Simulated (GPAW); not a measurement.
**SnS: G0W0 with GPAW, start to end**

Wanted: ground state, empty states, screening and self-energy for SnS.

Calculated with GPAW 26.7.0; PBE and many-body steps on it, plane waves.

### 1. The starting structure

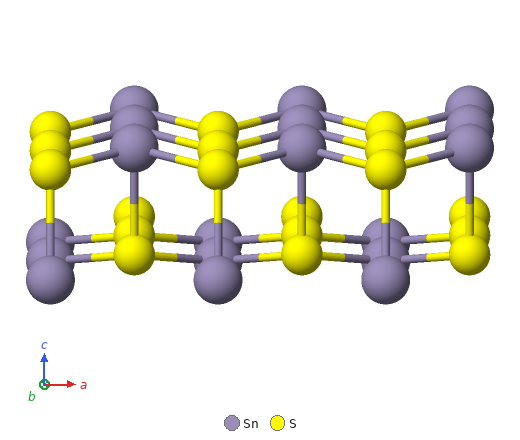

Start, viewed nearly edge on; tin purple, sulfur yellow. 3×3×1 cells are drawn.

The cell holds 4 atoms: 2 Sn and 2 S. Its edges and angles: a = 3.987 Å, b = 4.334 Å, c = 13.900 Å, α = 90.0°, β = 90.0°, γ = 90.0°. It derives from SnS. Vacuum lies along c.

### 2. Ground state

This step: GPAW 26.7.0; DFT, PBE, plane waves, PAW.

The ground-state density comes first.

File run.py:

```python
import json
import numpy as np
from gpaw.mpi import world
from ase import Atoms
from gpaw import GPAW, PW, FermiDirac

atoms = Atoms(['Sn', 'Sn', 'S', 'S'],
    cell=[[3.9870000000, 0.0000000000, 0.0000000000],
      [0.0000000000, 4.3340000000, 0.0000000000],
      [0.0000000000, 0.0000000000, 13.9000000000]],
    scaled_positions=[[0.2500000000, 0.3802000000, 0.3947683453],
      [0.7500000000, 0.8802000000, 0.6052316547],
      [0.2500000000, 0.4793000000, 0.5812201439],
      [0.7500000000, 0.9793000000, 0.4187798561]],
    pbc=(True, True, False))
calc = GPAW(mode=PW(450),
    xc='PBE',
    kpts={'size': (8, 8, 1), 'gamma': True},
    occupations=FermiDirac(0.001),
    nbands=-8,
    convergence={'density': 1e-6, 'bands': -3},
    maxiter=100,
    txt='gs.txt')
atoms.calc = calc
res = {'energy': atoms.get_potential_energy(), 'forces': atoms.get_forces(), 'stress': atoms.get_stress()}
kpts = calc.get_ibz_k_points()
res['kpts'] = kpts
res['eigenvalues'] = [calc.get_eigenvalues(kpt=k) for k in range(len(kpts))]
res['n_electrons'] = calc.get_number_of_electrons()
calc.write('gs.gpw')

if world.rank == 0:
    with open('result.json', 'w') as f:
        json.dump(res, f, default=lambda x: x.tolist())
```

Launch:

```console
mpirun -n 8 gpaw python run.py
```

Numbers of over 12 decimals in the logs are rounded to 6 here.

The log of the run:

```text
__  _  _
 | _ |_)|_||  |
 |__||  | ||/\| - 26.7.0

Input parameters:
  mode=PW(ecut=450.000000),
  convergence={'density': 1e-06, 'bands': -3},
  kpts=MonkhorstPack(size=(8, 8, 1), gamma=True),
  maxiter=100,
  nbands=-8,
  occupations=Occupations(name='fermi-dirac', width=0.001, fixmagmom=False),
  xc=XC(name='PBE')
  [... matrices ...]
Diagonalizing LCAO Hamiltonian
Converting LCAO to pw mode
    .---------.
   /|         |
  / |         |
 *  |         |
 |  |         |
 |  |         |
 |  |         |
 |  |      Sn |
 |  |         |
 |  |S        |
 |  |      S  |
 |  |         |
 |  |Sn       |
 |  |         |
 |  |         |
 |  |         |
 |  |         |
 |  .---------.
 | /         /
 |/         /
 *---------*

Atoms  # Å, Bohr magnetons
|   | symbol |        x |        y |        z |    initial magnetic moments |
| 0 |     Sn | 0.996750 | 1.647787 | 5.487280 | ( 0.0000,  0.0000,  0.0000) |
| 1 |     Sn | 2.990250 | 3.814787 | 8.412720 | ( 0.0000,  0.0000,  0.0000) |
| 2 |      S | 0.996750 | 2.077286 | 8.078960 | ( 0.0000,  0.0000,  0.0000) |
| 3 |      S | 2.990250 | 4.244286 | 5.821040 | ( 0.0000,  0.0000,  0.0000) |

Unit cell  # Å
| periodic |        x |        y |         z |   lengths |    angles |
|      yes | 3.987000 | 0.000000 |  0.000000 |  3.987000 | 90.000000 |
|      yes | 0.000000 | 4.334000 |  0.000000 |  4.334000 | 90.000000 |
|       no | 0.000000 | 0.000000 | 13.900000 | 13.900000 | 90.000000 |

Number of symmetries: 1
Symmetry operations  # r_c * U_cc + t_c -> r_c
|   | kind |            matrix            |
| 0 |  E   |  1, 0, 0,  0, 1, 0,  0, 0, 1 |

BZ-sampling:
  Number of BZ points: 64
  Number of IBZ points: 34

  Monkhorst-Pack size: [8, 8, 1]
  Monkhorst-Pack shift: [0.0625, 0.0625, 0.0]

K-points  # in reciprocal-cell coordinates
|     |                                coordinates |     weight |
|   0 | (  0.00000000,   0.00000000,   0.00000000) | 0.01562500 |
|   1 | (  0.00000000,   0.12500000,   0.00000000) | 0.03125000 |
|   2 | (  0.00000000,   0.25000000,   0.00000000) | 0.03125000 |
|   3 | (  0.00000000,   0.37500000,   0.00000000) | 0.03125000 |
|   4 | (  0.00000000,   0.50000000,   0.00000000) | 0.01562500 |
|   5 | (  0.12500000,  -0.37500000,   0.00000000) | 0.03125000 |
|   6 | (  0.12500000,  -0.25000000,   0.00000000) | 0.03125000 |
|   7 | (  0.12500000,  -0.12500000,   0.00000000) | 0.03125000 |
|   8 | (  0.12500000,   0.00000000,   0.00000000) | 0.03125000 |
|   9 | (  0.12500000,   0.12500000,   0.00000000) | 0.03125000 |
| ... |                                            |            |
|  33 | (  0.50000000,   0.50000000,   0.00000000) | 0.01562500 |

Plane wave coefficients: 5244
Cutoff: 450.000000 eV

Spin-components: 1 (collinear spins)
Bands:           28
Projectors:      22
Spin-degeneracy: 2
Datatype:        complex128

  Storage: CPU
  Wave functions: 79_373_952 bytes (9_921_744 per core)
  Projectors: 68_034_816 bytes (8_504_352 per core)
  [... matrices ...]
Parallelization:
  kpt:    4
  domain: 2
  band:   1

Density:
  Valence electrons: 40.0
  Components: 1
  Grid points: [20 24 70]
  Charge: 0.0  # |e|

Potential:
  Grid points: [20 24 70]

species:
  Sn:
    name:    Tin
    Z:       50.0
    valence: 14
    core:    36
    charge:  0.0  # [|e|]
    compensation charges:
      type: gauss
      rc: 0.38  # [Å]
      lmax: 2
    cutoffs:
      filter: 2.23  # [Å]
      core: 2.35  # [Å]
    projectors
    | kind |    occ | energy [eV] | rcut [Å] |
    |   5s |  2.000 |     -10.538 |    1.201 |
    |   5p |  2.000 |      -3.696 |    1.270 |
    |   4d | 10.000 |     -25.845 |    1.185 |
    |    s |        |      16.674 |    1.201 |
    |    p |        |      23.515 |    1.270 |
    |    d |        |       1.367 |    1.185 |

    Using partial waves for Sn as LCAO basis

  S:
    name:    Sulfur
    Z:       16.0
    valence: 6
    core:    10
    charge:  0.0  # [|e|]
    compensation charges:
      type: gauss
      rc: 0.24  # [Å]
      lmax: 2
    cutoffs:
      filter: 1.77  # [Å]
      core: 1.66  # [Å]
    projectors
    | kind |    occ | energy [eV] | rcut [Å] |
    |   3s |  2.000 |     -17.254 |    0.974 |
    |   3p |  4.000 |      -7.008 |    0.979 |
    |    s |        |       9.957 |    0.974 |
    |    p |        |      20.203 |    0.979 |
    |    d |        |       0.000 |    0.900 |

    Using partial waves for S as LCAO basis

Reference energy: -357736.626409  # eV

eigensolver:
  PPCG
  Converge bands: -3
  niter=2

density mixing:
  MSR1-Mixer
  Pratt-step length: 0.05
  Maximum mixing coefficient: 0.75
  Old densities: 10
  SVD Regularization: 0.005
  Good broyden scale: 1.0
  Trust region scale: 1.0
  Backstep threshold: 4.0
  History deletion threshold: 6.0
  Fourier metric: weight=20.0, sigma=0.015

occupation numbers:
  Fermi-Dirac:
    width: 0.0010  # eV

poisson solver:
  ecut: 3600.000000  # eV

xc functional:
  name: PBE with 2 nearest neighbor stencil

Initialization done in: 6.989 s

convergence criteria:
- Maximum integral of absolute [dens]ity change: 1e-06 electrons / valence electron
- Maximum [total energy] change in last 3 cyles: 0.0005 eV / valence electron
- Maximum integral of absolute [eigenst]ate change: 4e-08 eV^2 / valence electron
maximum number of iterations: 100

SCF iterations
|iter     |     time |      energy | eigst |  dens |
|iter:   1|  |  -18.499840 | +0.58 |       |
|iter:   2|  |  -18.347289 | -0.68 | -1.18 |
|iter:   3|  |  -17.829421 | -1.03 | -1.23 |
|iter:   4|  |  -17.826810 | -1.88 | -1.73 |
|iter:   5|  |  -17.825207c| -2.37 | -2.14 |
|iter:   6|  |  -17.824983c| -3.45 | -2.48 |
|iter:   7|  |  -17.825027c| -4.68 | -3.27 |
|iter:   8|  |  -17.825033c| -5.27 | -3.75 |
|iter:   9|  |  -17.825029c| -5.77 | -3.91 |
|iter:  10|  |  -17.825029c| -7.04 | -4.50 |
|iter:  11|  |  -17.825029c| -7.74c| -5.17 |
|iter:  12|  |  -17.825029c| -8.11c| -5.71 |
|iter:  13|  |  -17.825029c| -8.49c| -6.17c|

Converged in 13 steps
SCF loop duration: 34.338 s (2.641 s/step)
Energy contributions relative to reference atoms: (reference = -357736.626409)
  [... matrices ...]
Energy contributions:
  Kinetic:          24.621405
  Coulomb:         -25.674389
  Zero:              0.128778
  External:          0.000000
  Xc:              -16.900822
  Entropy:          -0.000000
  Spinorbit:         0.000000
  ----------------------------
  Free energy:     -17.825029
  Extrapolated:    -17.825029

dipole moment: (0.000005, 18.944543, 0.000018)  # |e|*Ang

Fermi level: -0.023
Eigenvalues  # (at kpt = [0.000, 0.000, 0.000])
| band index |      eig [eV] | occ [0-2] |
|          0 |       -21.424 |     2.000 |
|        ... |               |           |
|         12 |        -6.771 |     2.000 |
|         13 |        -4.719 |     2.000 |
|         14 |        -4.265 |     2.000 |
|         15 |        -3.592 |     2.000 |
|         16 |        -3.449 |     2.000 |
|         17 |        -2.260 |     2.000 |
|         18 |        -2.200 |     2.000 |
|         19 |        -0.567 |     2.000 |
|         20 |         1.072 |     0.000 |
[...]
|         26 |         5.026 |     0.000 |
|         27 |         5.742 |     0.000 |

Gap: 1.523 eV
Transition (v -> c):
  (s=0, k=3, n=19, [0.00, 0.38, 0.00]) -> (s=0, k=0, n=20, [0.00, 0.00, 0.00])
Direct/indirect transitions are different
Direct gap: 1.639 eV
Transition at: (s=0, k=0, n=19, [0.00, 0.00, 0.00])
vacuum-level: 4.141  # V

Forces  # eV/Ang
|        x |        y |        z |
|  0.00000 |  0.18184 |  0.03943 |  # Sn   0
|  0.00000 |  0.18184 | -0.03943 |  # Sn   1
| -0.00000 | -0.18183 | -0.12473 |  # S    2
|  0.00000 | -0.18184 |  0.12473 |  # S    3

Force computation time: 0.174  # s

Stress tensor  # eV/Ang^3
|         x |         y |         z |
| -0.002131 |  0.000000 | -0.000000 |
|  0.000000 | -0.001985 |  0.000000 |
| -0.000000 |  0.000000 |  0.004341 |

Stress computation time: 0.983  # s

# Writing to gs.gpw (mode='')
  [... matrices ...]
```

Wall time 47 s (8 MPI ranks of Arm Neoverse V1, shared host); peak memory 1.5 GiB.

This step gave:

```yaml
total_energy: -17.83 eV
gap: 1.523 eV
k_of_the_valence_top: 0, 0.375, 0
k_of_the_conduction_bottom: 0, 0, 0
least_direct_gap: 1.639 eV
```

The gap is indirect, with the least direct gap 0.12 eV higher.

### 3. Bands along the symmetry lines

The cheap functional maps the bands first; the places of the edges decide which points the dearer methods must see.

File run.py:

```python
import json
import numpy as np
from gpaw.mpi import world
from gpaw import GPAW

path = [[0.000000, 0.000000, 0.000000],
    [0.062500, 0.000000, 0.000000],
    [0.125000, 0.000000, 0.000000],
    [0.187500, 0.000000, 0.000000],
    [0.250000, 0.000000, 0.000000],
    [0.312500, 0.000000, 0.000000],
    [0.375000, 0.000000, 0.000000],
    [0.437500, 0.000000, 0.000000],
    [0.500000, 0.000000, 0.000000],
    [0.500000, 0.062500, 0.000000],
    [0.500000, 0.125000, 0.000000],
    [0.500000, 0.187500, 0.000000],
    [0.500000, 0.250000, 0.000000],
    [0.500000, 0.312500, 0.000000],
    [0.500000, 0.375000, 0.000000],
    [0.500000, 0.437500, 0.000000],
    [0.500000, 0.500000, 0.000000],
    [0.437500, 0.500000, 0.000000],
    [0.375000, 0.500000, 0.000000],
    [0.312500, 0.500000, 0.000000],
    [0.250000, 0.500000, 0.000000],
    [0.187500, 0.500000, 0.000000],
    [0.125000, 0.500000, 0.000000],
    [0.062500, 0.500000, 0.000000],
    [0.000000, 0.500000, 0.000000],
    [0.000000, 0.437500, 0.000000],
    [0.000000, 0.375000, 0.000000],
    [0.000000, 0.312500, 0.000000],
    [0.000000, 0.250000, 0.000000],
    [0.000000, 0.187500, 0.000000],
    [0.000000, 0.125000, 0.000000],
    [0.000000, 0.062500, 0.000000],
    [0.000000, 0.000000, 0.000000]]
calc = GPAW('gs.gpw').fixed_density(kpts=path,
    symmetry='off',
    nbands=30,
    convergence={'bands': 26},
    txt='bands.txt')
res = {}
kpts = calc.get_ibz_k_points()
res['kpts'] = kpts
res['eigenvalues'] = [calc.get_eigenvalues(kpt=k) for k in range(len(kpts))]
res['n_electrons'] = calc.get_number_of_electrons()

if world.rank == 0:
    with open('result.json', 'w') as f:
        json.dump(res, f, default=lambda x: x.tolist())
```

Launch:

```console
mpirun -n 8 gpaw python run.py
```

The log of the run:

```text
Diagonalizing LCAO Hamiltonian
Converting LCAO to pw mode
convergence criteria:
- Maximum integral of absolute [eigenst]ate change: 4e-08 eV^2 / valence electron
maximum number of iterations: 100

SCF iterations
|iter     |     time |      energy | eigst |  dens |
|iter:   1|  |             | +0.71 |       |
|iter:   2|  |             | -0.21 |       |
|iter:   3|  |             | -0.95 |       |
[...]
|iter:  11|  |             | -6.30 |       |
|iter:  12|  |             | -6.97 |       |
|iter:  13|  |             | -7.65c|       |
SCF steps: 13
  __  _  _
 | _ |_)|_||  |
 |__||  | ||/\| - 26.7.0

Input parameters:
  mode=PW(ecut=450.000000),
  convergence={'bands': 26},
  gpts=array([20, 24, 70]),
  kpts=KPoints(kpts=array([[0.    , 0.    , 0.    ],
         [0.0625, 0.    , 0.    ],
         [0.125 , 0.    , 0.    ],
         [0.1875, 0.    , 0.    ],
         [0.25  , 0.    , 0.    ],
         [0.3125, 0.    , 0.    ],
         [0.375 , 0.    , 0.    ],
[...]
[0.5   , 0.0625, 0.    ],
[...]
[0.5   , 0.1875, 0.    ],
[...]
[0.5   , 0.3125, 0.    ],
[...]
[0.1875, 0.5   , 0.    ],
[...]
[0.0625, 0.5   , 0.    ],
[...]
[0.    , 0.25  , 0.    ],
         [0.    , 0.1875, 0.    ],
         [0.    , 0.125 , 0.    ],
         [0.    , 0.0625, 0.    ],
         [0.    , 0.    , 0.    ]])),
  maxiter=100,
  nbands=30,
  occupations=Occupations(name='fermi-dirac', width=0.001, fixmagmom=False),
  parallel={},
  symmetry=Symmetry(point_group=False, time_reversal=False),
  xc=XC(name='PBE')
  [... matrices ...]
timing:  # [seconds]
  Total: 0.112  # ━━━━━━━━━━━━━━━━━━━━━━━━━━━━━━━━━━━━━━━━━━━━━━━━━━━━━━━━━━━
```

Elapsed: 92 s, on 8 MPI ranks; peak memory 1.6 GiB.

Numbers from this step:

| Item | Value |
| --- | --- |
| gap | 1.523 eV |
| k of the valence top | 0, 0.375, 0 |
| k of the conduction bottom | 0, 0, 0 |
| least direct gap | 1.639 eV |

The gap is 1.523 eV, as in the run before at this level.

Electronic bands along the path, in eV, zero at the top of the highest filled band:

```tsv
point	band 17	band 18	band 19	band 20	band 21	band 22	band 23	band 24
Γ	-3.00	-1.81	-1.75	-0.12	1.52	3.19	3.58	3.93
X	-1.93	-1.93	-0.60	-0.60	1.80	1.80	2.92	2.92
S	-3.38	-3.38	-1.43	-1.43	3.36	3.36	4.52	4.52
Y	-1.97	-1.97	-0.30	-0.30	2.00	2.00	3.34	3.34
Γ	-3.00	-1.81	-1.75	-0.12	1.52	3.19	3.58	3.93
```

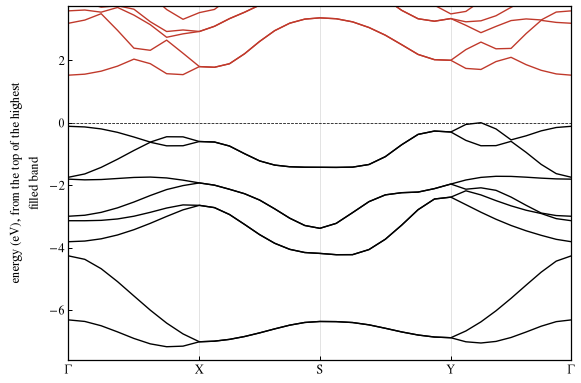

Electronic bands along the path; lines of filled and empty bands in two colours.

### 4. Empty states on the mesh, 6×4×1 mesh, 263 bands

The sums over transitions need many empty states on a uniform mesh; this step solves for them.

File run.py:

```python
import json
import numpy as np
from gpaw.mpi import world
from gpaw import GPAW

calc = GPAW('gs.gpw').fixed_density(kpts={'size': (6, 4, 1), 'gamma': True},
    nbands=306,
    convergence={'bands': 263},
    update_fermi_level=True,
    txt='nscf.txt')
calc.write('full.gpw', mode='all')
res = {}
kpts = calc.get_ibz_k_points()
res['kpts'] = kpts
res['eigenvalues'] = [calc.get_eigenvalues(kpt=k) for k in range(len(kpts))]
res['n_electrons'] = calc.get_number_of_electrons()

if world.rank == 0:
    with open('result.json', 'w') as f:
        json.dump(res, f, default=lambda x: x.tolist())
```

Launch:

```console
mpirun -n 8 gpaw python run.py
```

The log of the run:

```text
Diagonalizing LCAO Hamiltonian
Converting LCAO to pw mode
convergence criteria:
- Maximum integral of absolute [eigenst]ate change: 4e-08 eV^2 / valence electron
maximum number of iterations: 100

SCF iterations
|iter     |     time |      energy | eigst |  dens |
|iter:   1|  |             | +4.26 |       |
|iter:   2|  |             | +3.07 |       |
|iter:   3|  |             | +1.97 |       |
[...]
|iter:  16|  |             | -7.11 |       |
|iter:  17|  |             | -7.29 |       |
|iter:  18|  |             | -7.60c|       |
SCF steps: 18
  __  _  _
 | _ |_)|_||  |
 |__||  | ||/\| - 26.7.0

Input parameters:
  mode=PW(ecut=450.000000),
  convergence={'bands': 263},
  gpts=array([20, 24, 70]),
  kpts=MonkhorstPack(size=(6, 4, 1), gamma=True),
  maxiter=100,
  nbands=306,
  occupations=Occupations(name='fermi-dirac', width=0.001, fixmagmom=False),
  parallel={},
  xc=XC(name='PBE')
# Writing to full.gpw (mode='all')
  [... matrices ...]

timing:  # [seconds]
  Total: 0.586  # ━━━━━━━━━━━━━━━━━━━━━━━━━━━━━━━━━━━━━━━━━━━━━━━━━━━━━━━━━━━
```

The job ended after 4 min (8 MPI ranks; peak memory 2.5 GiB).

This step gave:

```yaml
gap: 1.639 eV
k_of_the_valence_top: 0, 0, 0
k_of_the_conduction_bottom: 0, 0, 0
least_direct_gap: 1.639 eV
k_points_computed: 14
lowest_point_of_the_top_converged_band_above_the_valence_top: 56.0822 eV
```

On this mesh the gap is 1.639 eV. The earlier step found 1.523 eV, so this mesh misses an edge.

[end of part 1 of 2]

[Paths, hosts, dates, memory and timing lines, banners, echoed tables and standing remarks are left out of the program output.]

[Logs are printed without paths, hosts, clocks, repeated set-up lines and the standing remarks that a program may print on its own settings, such as how far it seeks lower states.]

[Runs of the session that timed out or met a known fault of the program may be left out.]

[Hosts, paths, dates, database ids (printed as entryN), source tags and the programs' standing remarks are cut or masked in the printed files.]
